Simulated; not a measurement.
# The vacancy V_Mg in MgH2 (P4_2/mnm) at charge 0

Wanted: the geometry of V_Mg at charge 0 in MgH2 (P4_2/mnm), and the states that it brings. We take a cell of 72 host atoms with 1 Mg taken out.

Main program and level: unnamed code; plane-wave PAW DFT, PBEsol; relaxation and single points of a defect supercell.

## 1. The starting structure

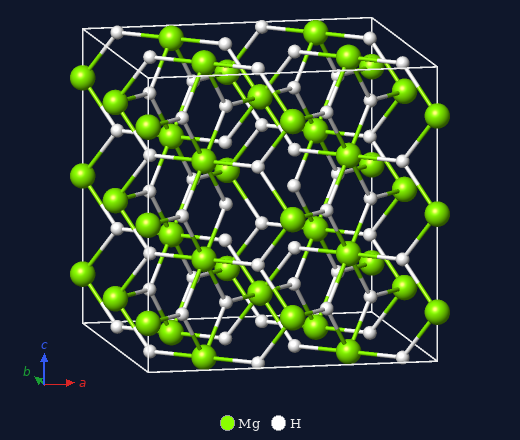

Start, viewed slightly off an axis; magnesium green, hydrogen white. Some periodic images of atoms are drawn too.

The cell holds 71 atoms: 23 Mg and 48 H. Cell: a = 8.954 Å, b = 8.954 Å, c = 9.023 Å, α = 90.0°, β = 90.0°, γ = 90.0°. It derives from MgH2 (space group P4_2/mnm). Nearest the centre at fractional (0.500, 0.500, 0.667): H15 at 1.93 Å, H70 at 1.93 Å, H48 at 1.95 Å, H28 at 1.95 Å, H54 at 1.95 Å, H34 at 1.95 Å, Mg62 at 3.01 Å, Mg56 at 3.01 Å.

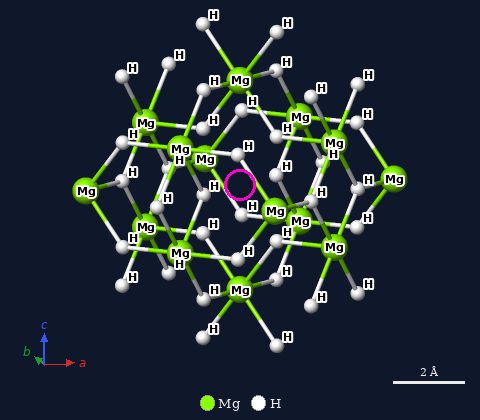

The atoms within 5 Å of the centre. A ring marks the centre wherever it is empty.

Known beforehand: the electronic dielectric constant, (4.16, 4.16, 4.21), and the static one, (11.89, 11.89, 8.50), from a response run on this crystal (DFPT, PBEsol) at that run's own cell.

The cell's shortest repeat is 9.0 Å.

Spin is on, and the cell's moment is fixed at 2 μB.

## 2. Relaxing the atoms, PBEsol

Random displacements of about 0.05 Å break the site symmetry at the start, so that the relaxation can reach a distorted minimum if there is one. Forces are taken at one point at (¼, ¼, ¼). The moment is locked at 2 μB to get this spin state; other moments, where tried, are runs of their own.

The input, q0_M2.relax/input.yaml:

```yaml
crystal:
  lattice:
    - [8.95437031, 0.0, 0.0]
    - [0.0, 8.95437031, 0.0]
    - [0.0, 0.0, 9.0232221]
  atoms:
    - { symbol: Mg, position: [0.25, 0.25, 0.16666667] }
    - { symbol: Mg, position: [0.0, 0.0, 0.0] }
    - { symbol: H, position: [0.34777188, 0.34777188, 0.0] }
    - { symbol: H, position: [0.40222812, 0.09777188, 0.16666667] }
    - { symbol: H, position: [0.15222812, 0.15222812, 0.0] }
    - { symbol: H, position: [0.09777188, 0.40222812, 0.16666667] }
    - { symbol: Mg, position: [0.25, 0.25, 0.5] }
    - { symbol: Mg, position: [0.0, 0.0, 0.33333333] }
    - { symbol: H, position: [0.34777188, 0.34777188, 0.33333333] }
    - { symbol: H, position: [0.40222812, 0.09777188, 0.5] }
    - { symbol: H, position: [0.15222812, 0.15222812, 0.33333333] }
    - { symbol: H, position: [0.09777188, 0.40222812, 0.5] }
    - { symbol: Mg, position: [0.25, 0.25, 0.83333333] }
    - { symbol: Mg, position: [0.0, 0.0, 0.66666667] }
    - { symbol: H, position: [0.34777188, 0.34777188, 0.66666667] }
    - { symbol: H, position: [0.40222812, 0.09777188, 0.83333333] }
    - { symbol: H, position: [0.15222812, 0.15222812, 0.66666667] }
    - { symbol: H, position: [0.09777188, 0.40222812, 0.83333333] }
    - { symbol: Mg, position: [0.25, 0.75, 0.16666667] }
    - { symbol: Mg, position: [0.0, 0.5, 0.0] }
    - { symbol: H, position: [0.34777188, 0.84777188, 0.0] }
    - { symbol: H, position: [0.40222812, 0.59777188, 0.16666667] }
    - { symbol: H, position: [0.15222812, 0.65222812, 0.0] }
    - { symbol: H, position: [0.09777188, 0.90222812, 0.16666667] }
    - { symbol: Mg, position: [0.25, 0.75, 0.5] }
    - { symbol: Mg, position: [0.0, 0.5, 0.33333333] }
    - { symbol: H, position: [0.34777188, 0.84777188, 0.33333333] }
    - { symbol: H, position: [0.40222812, 0.59777188, 0.5] }
    - { symbol: H, position: [0.15222812, 0.65222812, 0.33333333] }
    - { symbol: H, position: [0.09777188, 0.90222812, 0.5] }
    - { symbol: Mg, position: [0.25, 0.75, 0.83333333] }
    - { symbol: Mg, position: [0.0, 0.5, 0.66666667] }
    - { symbol: H, position: [0.34777188, 0.84777188, 0.66666667] }
    - { symbol: H, position: [0.40222812, 0.59777188, 0.83333333] }
    - { symbol: H, position: [0.15222812, 0.65222812, 0.66666667] }
    - { symbol: H, position: [0.09777188, 0.90222812, 0.83333333] }
    - { symbol: Mg, position: [0.75, 0.25, 0.16666667] }
    - { symbol: Mg, position: [0.5, 0.0, 0.0] }
    - { symbol: H, position: [0.84777188, 0.34777188, 0.0] }
    - { symbol: H, position: [0.90222812, 0.09777188, 0.16666667] }
    - { symbol: H, position: [0.65222812, 0.15222812, 0.0] }
    - { symbol: H, position: [0.59777188, 0.40222812, 0.16666667] }
    - { symbol: Mg, position: [0.75, 0.25, 0.5] }
    - { symbol: Mg, position: [0.5, 0.0, 0.33333333] }
    - { symbol: H, position: [0.84777188, 0.34777188, 0.33333333] }
    - { symbol: H, position: [0.90222812, 0.09777188, 0.5] }
    - { symbol: H, position: [0.65222812, 0.15222812, 0.33333333] }
    - { symbol: H, position: [0.59777188, 0.40222812, 0.5] }
    - { symbol: Mg, position: [0.75, 0.25, 0.83333333] }
    - { symbol: Mg, position: [0.5, 0.0, 0.66666667] }
    - { symbol: H, position: [0.84777188, 0.34777188, 0.66666667] }
    - { symbol: H, position: [0.90222812, 0.09777188, 0.83333333] }
    - { symbol: H, position: [0.65222812, 0.15222812, 0.66666667] }
    - { symbol: H, position: [0.59777188, 0.40222812, 0.83333333] }
    - { symbol: Mg, position: [0.75, 0.75, 0.16666667] }
    - { symbol: Mg, position: [0.5, 0.5, 0.0] }
    - { symbol: H, position: [0.84777188, 0.84777188, 0.0] }
    - { symbol: H, position: [0.90222812, 0.59777188, 0.16666667] }
    - { symbol: H, position: [0.65222812, 0.65222812, 0.0] }
    - { symbol: H, position: [0.59777188, 0.90222812, 0.16666667] }
    - { symbol: Mg, position: [0.75, 0.75, 0.5] }
    - { symbol: Mg, position: [0.5, 0.5, 0.33333333] }
    - { symbol: H, position: [0.84777188, 0.84777188, 0.33333333] }
    - { symbol: H, position: [0.90222812, 0.59777188, 0.5] }
    - { symbol: H, position: [0.65222812, 0.65222812, 0.33333333] }
    - { symbol: H, position: [0.59777188, 0.90222812, 0.5] }
    - { symbol: Mg, position: [0.75, 0.75, 0.83333333] }
    - { symbol: H, position: [0.84777188, 0.84777188, 0.66666667] }
    - { symbol: H, position: [0.90222812, 0.59777188, 0.83333333] }
    - { symbol: H, position: [0.65222812, 0.65222812, 0.66666667] }
    - { symbol: H, position: [0.59777188, 0.90222812, 0.83333333] }
  host:
    repeats: [2, 2, 3]
    atoms:
      - { symbol: Mg, position: [0.5, 0.5, 0.5] }
      - { symbol: Mg, position: [0.0, 0.0, 0.0] }
      - { symbol: H, position: [0.69554375, 0.69554375, 0.0] }
      - { symbol: H, position: [0.80445625, 0.19554375, 0.5] }
      - { symbol: H, position: [0.30445625, 0.30445625, 0.0] }
      - { symbol: H, position: [0.19554375, 0.80445625, 0.5] }
basis:
  ecutwfc: 420
  xc_grid: 2
hamiltonian:
  xc: pbesol
kpoints:
  mp_grid: { grid: [1, 1, 1], shift: [0.25, 0.25, 0.25] }
magnetization:
  spin_polarized: true
  initial_magnetization: 2
  spin_locking: { lock_magnetization: hard }
scf:
  occupations: { method: fixed }
  max_iter: 80
output:
  forces: true
  charged_corrections:
    epsilon: [4.16, 4.16, 4.21]
    static_epsilon: [11.89, 11.89, 8.5]
    defect_position: [0.5, 0.5, 0.666667]
relax:
  f_tol: 0.02
  max_steps: 80
  random_displacement: { amplitude: 0.05, seed: 435 }
checkpoint:
  write: "../q0_M2.relax.run"
  compress: false
  write_wavefunctions: true
  write_every: 100000
```

Started as:

```console
$ dft run input.yaml --threads 4 --pin off --max-ram 7536MiB --backend cpu --events-out ev --progress --plain --runs-dir out
```

Numbers of over 12 decimals in the logs are rounded to 6 here.

The program printed:

```text
[... repeated set-up lines and file paths are left out, and long positions are rounded to six places ...]
Engine: dft, aarch64-unknown-linux-gnu
Pseudopotentials: kind: paw
Pseudopotential: Mg, paw, valence charge 10, recommended cutoff 420 eV (normal), Mg.paw
Pseudopotential: H, paw, valence charge 1, recommended cutoff 420 eV (normal), H.paw
Functional definition: PBEsol
  exchange = pbesol_x
  correlation = pbesol_c
Crystal: 71 atoms, lattice volume = 723.489 Å³
Basis set: ecut = 420 eV, 14111 PW (Γ), exchange–correlation on 120×120×128 points (8 copies of the dense FFT grid, shifted against one another)
Bands: 211, of which v1, the nominal top of the filled ones, is band 139 counted from 1 (138 counted from 0)
Symmetry: 1 space group operations
k-points: 1
Non-local potential: Mg, projectors of the file, l = 0: 3, l = 1: 2, l = 2: 1
Non-local potential: H, projectors of the file, l = 0: 2, l = 1: 1
PAW form: soft (Blöchl's): semilocal exchange-correlation on the pseudo side does not see the compensation charge
PAW frozen core: Mg, regenerated for the run's functional, and the local potential with it (the file was generated under x = pbe(κ = 0.804, μ = 0.219515), c = pbe(β = 0.066725))
PAW one-centre angular grid: Mg, 110 points (default); XC on 64 Gauss nodes
PAW one-centre angular grid: H, 110 points (default); XC on 64 Gauss nodes
Initial density: superposition of atomic densities (chi_scale 0.1, normalization cell, long waves kept (reshape's long-wave potential 0.03 eV rms))
Starting moments: Σ|m| = 2 μB on 71 of 71 sites
Initial wavefunctions: pseudopotential atomic-orbital guess
Functional: x = pbesol(κ = 0.804, μ = 0.123457), c = pbesol(β = 0.046)
SCF iter   1: F=—  HF=-44747.883680 eV  |F-HF|=—  |Δ(HF+E_count)|=         —  Δρ=3.95e-2 (↑3.95e-2 ↓3.73e-2)  dr2=3.77e1  dr2_m=2.50e-1  M=2.000 μB ∫|m|=2.038 μB  β_m=0.30  ethr=3.10e-3  ⟨swp⟩=5.0  Hψ=1388  notcnv=0  defer=134
preconditioner: auto → Resta (q_TF=auto, 2.326 Å⁻¹)  ε∞=2.5  [insulator: Δε(μ)=0.027 eV  Ē_g=11.059 eV  n_scr=170 (ndim 8)  ℏωp=13.4 eV  f_vac=0.000  ε∞_Penn≈2.5]
spin=Collinear: Resta preconditioning applied to the charge; magnetization (m = ρ↑ − ρ↓) channel mixes plain (no charge-response kernel on spin).
SCF iter   2: F=—  HF=-44740.734062 eV  |F-HF|=—  |Δ(HF+E_count)|=    7.15e0  Δρ=2.65e-2 (↑2.65e-2 ↓2.60e-2)  dr2=1.89e1  dr2_m=2.04e-1  M=2.000 μB ∫|m|=2.041 μB  β_m=0.58  ethr=3.10e-3  ⟨swp⟩=2.0  Hψ=444  notcnv=0  defer=138
SCF iter   3: F=—  HF=-44737.114137 eV  |F-HF|=—  |Δ(HF+E_count)|=    3.62e0  Δρ=2.26e-2 (↑6.28e-3 ↓2.26e-2)  dr2=1.32e1  dr2_m=5.96e-1  M=2.000 μB ∫|m|=2.175 μB  β_m=0.47  ethr=3.10e-3  ⟨swp⟩=3.5  Hψ=398  notcnv=0  defer=139
SCF iter   4: F=—  HF=-44735.125347 eV  |F-HF|=—  |Δ(HF+E_count)|=    1.99e0  Δρ=1.41e-2 (↑2.79e-3 ↓1.41e-2)  dr2=4.39e0  dr2_m=2.76e-1  M=2.000 μB ∫|m|=2.128 μB  β_m=0.50  ethr=3.10e-3  ⟨swp⟩=2.0  Hψ=446  notcnv=0  defer=138
SCF iter   5: F=—  HF=-44734.608773 eV  |F-HF|=—  |Δ(HF+E_count)|=   5.17e-1  Δρ=9.70e-3 (↑1.79e-3 ↓9.70e-3)  dr2=1.96e0  dr2_m=1.45e-1  M=2.000 μB ∫|m|=2.095 μB  β_m=0.75  ethr=1.58e-3  ⟨swp⟩=2.0  Hψ=370  notcnv=0  defer=139
SCF iter   6: F=—  HF=-44734.478437 eV  |F-HF|=—  |Δ(HF+E_count)|=   1.30e-1  Δρ=7.17e-3 (↑1.01e-3 ↓7.17e-3)  dr2=1.21e0  dr2_m=7.43e-2  M=2.000 μB ∫|m|=2.072 μB  β_m=0.58  ethr=7.04e-4  ⟨swp⟩=2.5  Hψ=346  notcnv=0  defer=139
SCF iter   7: F=—  HF=-44734.429529 eV  |F-HF|=—  |Δ(HF+E_count)|=   4.89e-2  Δρ=6.19e-3 (↑5.05e-4 ↓6.19e-3)  dr2=8.63e-1  dr2_m=5.87e-2  M=2.000 μB ∫|m|=2.071 μB  β_m=0.66  ethr=4.34e-4  ⟨swp⟩=1.0  Hψ=363  notcnv=0  defer=136
SCF iter   8: F=—  HF=-44734.425485 eV  |F-HF|=—  |Δ(HF+E_count)|=   4.04e-3  Δρ=6.12e-3 (↑1.81e-4 ↓6.12e-3)  dr2=8.22e-1  dr2_m=6.30e-2  M=2.000 μB ∫|m|=2.072 μB  β_m=0.47  ethr=3.10e-4  ⟨swp⟩=2.0  Hψ=365  notcnv=0  defer=134
SCF iter   9: F=—  HF=-44734.408165 eV  |F-HF|=—  |Δ(HF+E_count)|=   1.73e-2  Δρ=5.09e-3 (↑1.06e-4 ↓5.09e-3)  dr2=5.67e-1  dr2_m=4.35e-2  M=2.000 μB ∫|m|=2.066 μB  β_m=0.58  ethr=2.96e-4  ⟨swp⟩=1.0  Hψ=288  notcnv=0  defer=134
SCF iter  10: F=—  HF=-44734.395406 eV  |F-HF|=—  |Δ(HF+E_count)|=   1.28e-2  Δρ=7.40e-4 (↑7.13e-5 ↓7.40e-4)  dr2=9.73e-3  dr2_m=1.01e-3  M=2.000 μB ∫|m|=2.054 μB  β_m=0.64  ethr=2.04e-4  ⟨swp⟩=1.0  Hψ=288  notcnv=0  defer=134
SCF iter  11: F=—  HF=-44734.399035 eV  |F-HF|=—  |Δ(HF+E_count)|=   3.63e-3  Δρ=4.51e-3 (↑1.09e-4 ↓4.51e-3)  dr2=4.49e-1  dr2_m=3.36e-2  M=2.000 μB ∫|m|=2.063 μB  β_m=0.64  ethr=3.50e-6  ⟨swp⟩=2.5  Hψ=348  notcnv=0  defer=140
SCF iter  12: F=—  HF=-44734.395225 eV  |F-HF|=—  |Δ(HF+E_count)|=   3.81e-3  Δρ=2.50e-3 (↑5.93e-5 ↓2.50e-3)  dr2=1.37e-1  dr2_m=1.04e-2  M=2.000 μB ∫|m|=2.057 μB  β_m=0.67  ethr=3.50e-6  ⟨swp⟩=1.5  Hψ=388  notcnv=0  defer=140
SCF iter  13: F=—  HF=-44734.394800 eV  |F-HF|=—  |Δ(HF+E_count)|=   4.25e-4  Δρ=1.66e-3 (↑2.74e-5 ↓1.66e-3)  dr2=6.05e-2  dr2_m=4.61e-3  M=2.000 μB ∫|m|=2.056 μB  β_m=0.53  ethr=3.50e-6  ⟨swp⟩=1.5  Hψ=291  notcnv=0  defer=140
SCF iter  14: F=—  HF=-44734.394617 eV  |F-HF|=—  |Δ(HF+E_count)|=   1.84e-4  Δρ=1.28e-3 (↑1.55e-5 ↓1.28e-3)  dr2=3.59e-2  dr2_m=2.74e-3  M=2.000 μB ∫|m|=2.057 μB  β_m=0.77  ethr=3.50e-6  ⟨swp⟩=1.0  Hψ=355  notcnv=0  defer=140
[...]
relax step   7: F+E_penalty+E_count = -44735.21389001 eV  Δ(F+E_penalty+E_count) = -1.563e-1 eV  max|allowed force component| = 3.357e-1 eV/Å  Δτ_max = 0.1949 Å  (6 SCF iters, dr2 threshold 1.72e-5 eV, accepted)
relax step   8: F+E_penalty+E_count = -44735.60257953 eV  Δ(F+E_penalty+E_count) = -3.887e-1 eV  max|allowed force component| = 6.196e-1 eV/Å  Δτ_max = 0.1939 Å  (5 SCF iters, dr2 threshold 1.00e-4 eV, accepted)
relax step   9: F+E_penalty+E_count = -44736.26667165 eV  Δ(F+E_penalty+E_count) = -6.641e-1 eV  max|allowed force component| = 6.134e-1 eV/Å  Δτ_max = 0.1949 Å  (6 SCF iters, dr2 threshold 1.00e-4 eV, accepted)
relax step  10: F+E_penalty+E_count = -44735.69394709 eV  Δ(F+E_penalty+E_count) = +5.727e-1 eV  max|allowed force component| = 4.669e0 eV/Å  Δτ_max = 0.1951 Å  (6 SCF iters, dr2 threshold 1.00e-4 eV, rejected (line search))
relax step  11: F+E_penalty+E_count = -44736.47003504 eV  Δ(F+E_penalty+E_count) = -2.034e-1 eV  max|allowed force component| = 1.737e-1 eV/Å  Δτ_max = 0.0948 Å  (7 SCF iters, accepted)
relax step  12: F+E_penalty+E_count = -44736.45934741 eV  Δ(F+E_penalty+E_count) = +1.069e-2 eV  max|allowed force component| = 5.078e-1 eV/Å  Δτ_max = 0.0962 Å  (6 SCF iters, dr2 threshold 2.42e-6 eV, rejected (line search))
relax step  13: F+E_penalty+E_count = -44736.50989530 eV  Δ(F+E_penalty+E_count) = -3.986e-2 eV  max|allowed force component| = 3.601e-2 eV/Å  Δτ_max = 0.0469 Å  (7 SCF iters, accepted)
relax step  14: F+E_penalty+E_count = -44736.52192963 eV  Δ(F+E_penalty+E_count) = -1.203e-2 eV  max|allowed force component| = 3.144e-2 eV/Å  Δτ_max = 0.0476 Å  (7 SCF iters, accepted)
relax step  15: F+E_penalty+E_count = -44736.53167264 eV  Δ(F+E_penalty+E_count) = -9.743e-3 eV  max|allowed force component| = 2.698e-2 eV/Å  Δτ_max = 0.0721 Å  (7 SCF iters, accepted)
relax step  16: F+E_penalty+E_count = -44736.53362953 eV  Δ(F+E_penalty+E_count) = -1.957e-3 eV  max|allowed force component| = 1.326e-2 eV/Å  Δτ_max = 0.0395 Å  (7 SCF iters, dr2 threshold 5.36e-7 eV, accepted)
[...]
relax step  17: F+E_penalty+E_count = -44736.53362953 eV  Δ(F+E_penalty+E_count) = -8.004e-11 eV  max|allowed force component| = 1.326e-2 eV/Å  Δτ_max = 0.0000 Å  (2 SCF iters, accepted)
NSCF: frozen V_eff on 1 k-points
the band table was solved once a step of the walk had ended and its energy, with any forces and stress, was formed, with the checks that follow a solve (2048 applications of the Hamiltonian). They found nothing against the state; [...]
SCF converged after 2 iterations
Magnetization: 2.0000 μB (140.0000 up, 138.0000 down)
Absolute magnetization: 2.0643 μB (∫|ρ↑−ρ↓|, with the PAW one-centre terms)
Spin contamination: 0.0054 ħ² per cell (⟨S²⟩ above its minimum at these occupations)
Per-site moments (μB) at R_I (Å): [(0.00115841, 0.794646), (0.00098479, 0.791638), (0.0059536, 0.794744), [... 68 left out ...]
Free energy (F): -44736.533630 eV
Harris-Foulkes:  -44736.533630 eV  (|F-HF|=7.28e-11)
Internal energy: -44736.533630 eV  (E = F + TS)
E sigma→0 (E₀):  -44736.533630 eV
Fermi energy:    4.305397 (↑ 4.305397, ↓ 1.815400) eV
--- Per-component energies (eV) ---
  E_band       = -8655.378999
  E_kinetic    = 2401.221149
  E_local      = -40257.902693  (includes V_loc(G=0)·N_el)
  E_nonlocal   = 2271.101482
  E_hartree    = 14490.542196
  E_xc         = -1088.757706
  E_vxc        = -1415.024613  (∫ρ·V_xc dr)
  E_paw        = -6486.210377  (= ΣΔE_a)
  E_vpaw       = -635.798546  (= ΣTr[D̂ρ^β])
  E_aug_tail   = -0.060066  (compensation charges beyond the density's cutoff)
  E_ewald      = -16067.821445
  E_core_change = 1.353832  (= ΣΔE_core)
  E_smearing   = -0.000000  (= −TS)
  E_closure    = -0.000000  (closes the sum)
  Σ components = -44736.533630   (vs F -44736.533630, Δ=0.00e0)
--- Forces (eV/Å), atoms counted from 1 ---
  atom   1  Mg     0.00355456     0.00155350    -0.00371743
  atom   2  Mg     0.00052836     0.00185216     0.00109804
  [... 12 atoms left out ...]
  atom  15  H     -0.00042414    -0.00465597     0.00900259
  [... 12 atoms left out ...]
  atom  28  H     -0.00566059     0.00668545    -0.00337346
  [... 5 atoms left out ...]
  atom  34  H      0.00258669     0.00195163     0.00230755
  atom  35  H     -0.00039937     0.00254852     0.00112640
  [... 12 atoms left out ...]
  atom  48  H     -0.00270423    -0.00253413    -0.00295318
  [... 4 atoms left out ...]
  atom  53  H      0.00286431    -0.00035012     0.00240287
  atom  54  H      0.00551060    -0.00991267     0.00462537
  [... 1 atom left out ...]
  atom  56  Mg     0.00498468    -0.00550781    -0.00235362
  [... 5 atoms left out ...]
  atom  62  Mg    -0.00510683     0.00606372     0.00175699
  [... 7 atoms left out ...]
  atom  70  H      0.00056747     0.00653027    -0.01275570
  [... 1 atom left out ...]
  max |Σ_I F_I| component: 4.46e-7 eV/Å
--- Band table (eV) ---
  k-point 0 ↑: bands = ["-71.7527", "-71.7526", "-71.7060", "-71.7058", [... 203 left out ...] "12.6662", "12.7330", "12.7608", "12.8594"]
  k-point 0 ↓: bands = ["-71.7419", "-71.7418", "-71.6958", "-71.6956", [... 203 left out ...] "12.7342", "12.8066", "12.8403", "12.9493"]
--- Relaxed structure (17 steps of the walk, 15 accepted, 0 SCFs on fresh bases) ---
  F+E_penalty+E_count = -44736.53362953 eV   max|allowed force component| = 1.326e-2 eV/Å
  atoms:
    - { symbol: Mg, position: [0.251173, 0.250122, 0.165040] }
    - { symbol: Mg, position: [0.004939, -0.004025, -0.000508] }
    [... 12 atoms left out ...]
    - { symbol: H, position: [0.347071, 0.424268, 0.625535] }
    [... 12 atoms left out ...]
    - { symbol: H, position: [0.359095, 0.497430, 0.564335] }
    [... 5 atoms left out ...]
    - { symbol: H, position: [0.397315, 0.595620, 0.839837] }
    - { symbol: H, position: [0.148702, 0.653692, 0.665412] }
    [... 12 atoms left out ...]
    - { symbol: H, position: [0.603310, 0.404280, 0.491940] }
    [... 4 atoms left out ...]
    - { symbol: H, position: [0.654451, 0.150871, 0.667797] }
    - { symbol: H, position: [0.641392, 0.502126, 0.767620] }
    [... 1 atom left out ...]
    - { symbol: Mg, position: [0.493161, 0.508901, -0.003425] }
    [... 5 atoms left out ...]
    - { symbol: Mg, position: [0.507268, 0.490807, 0.335206] }
    [... 7 atoms left out ...]
    - { symbol: H, position: [0.653427, 0.575240, 0.706385] }
    [... 1 atom left out ...]
```

Elapsed: 3.2 min, on 4 threads of Arm Neoverse V1, shared host; peak memory 1.8 GiB; 12 min of CPU time.

[end of part 1 of 2]

[Logs are printed without paths, hosts, clocks, repeated set-up lines and the standing remarks that a program may print on its own settings, such as how far it seeks lower states.]

[Hosts, paths, dates, database ids (printed as entryN), source tags and the programs' standing remarks are cut or masked in the printed files.]

[A defect's name tells the site on which it was built; relaxed atoms can leave that site.]

[For some hosts the program warned that the k-mesh of the response run may be too coarse for force constants and the static dielectric constant; such warnings are not shown here.]
